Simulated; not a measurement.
**Co: density, localisation and related maps**

Input file:

```
crystal:
  lattice:
    - [2.5883391615, 0.0, 0.0]
    - [-1.2941695808, 2.2415674674, 0.0]
    - [0.0, 0.0, 4.2012768419]
  atoms:
    - { symbol: Co, position: [0.3333333333, 0.6666666667, 0.25], spin: 0.5 }
    - { symbol: Co, position: [0.6666666667, 0.3333333333, 0.75], spin: 0.5 }
magnetization:
  spin_polarized: true
kpoints:
  mp_grid: { grid: [15, 15, 8] }
scf:
  occupations: { method: fermi_dirac, width: 0.08 }
  lower_state_search: "off"
hamiltonian:
  xc: pbe
  pseudopotentials: { kind: paw }
output:
  forces: true
  stress: true
  eigenvalues: true
  write_density: true
  write_potential: true
  elf: true
  volumetric_format: npy
```

Run with:

```sh
dft run input.yaml --threads 1 --pin off --max-ram 3072MiB --backend cpu --events-out ev --progress --plain --runs-dir out
```

Below, planes, directions and counts refer to the conventional cell (a = 2.59 Å, b = 2.59 Å, c = 4.20 Å, α = 90.00°, β = 90.00°, γ = 120.00°).

Space group P6₃/mmc; computed pressure about −19 GPa in this cell; spin-polarised.

Computed with DFT, PBE, PAW with the program's default frozen-core files, scalar-relativistic.

The density is the valence pseudo-density of a PAW calculation; it isn't the true density close to the nuclei.

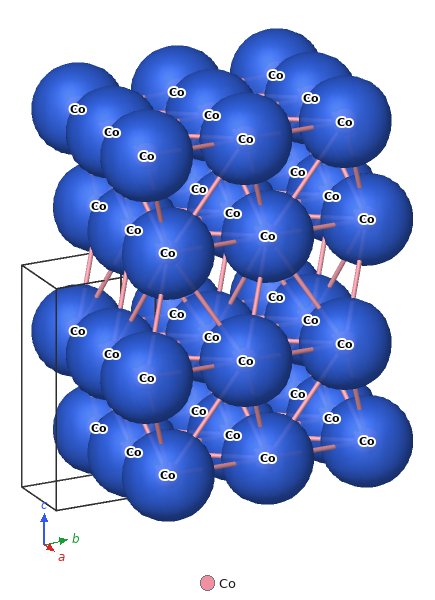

Figure 1. Isosurface of the spin density at +0.08 e/Å³ (blue), seen slightly off an axis. Sticks mark near contacts.

Which atoms carry the moments, and with what signs?

Answer. The spin density sits on Co: +1.8 μB (×2) in one cell of 2 atoms: parallel moments (a ferromagnetic arrangement) in this solution. The cell of the calculation (2 atoms) carries 3.4 μB of net spin moment.

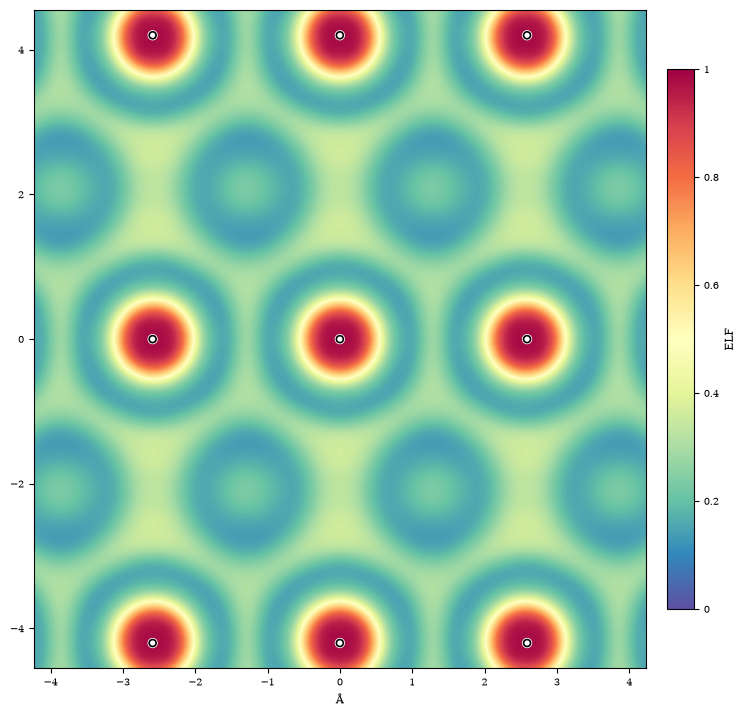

Figure 2. Electron localisation function on the (100) plane of the conventional cell. Circles mark the nuclei in the plane (Co).

What do the fields say about this system?

Answer. The section cuts through Co sites.
Atoms just off the plane (Co, 0.7 Å away) can leave unmarked features too.
Co–Co (2.59 Å): the ELF is about 0.30 at the midpoint: no localised pair shows between them.
The features right at Co lie inside the PAW spheres, where the map follows smoothed inner orbitals and isn't to be read closely.

Does the calculation make it a metal, or give it a gap?

Answer. It is gapless in this calculation (a metal or semimetal).

Cost: the run behind this (2 atoms in its input) took 12 s of wall time on one thread of Intel Xeon Platinum 8275CL (Skylake/Cascade Lake), with a peak memory of 0.43 GiB. The host was shared, and the program was a development build.
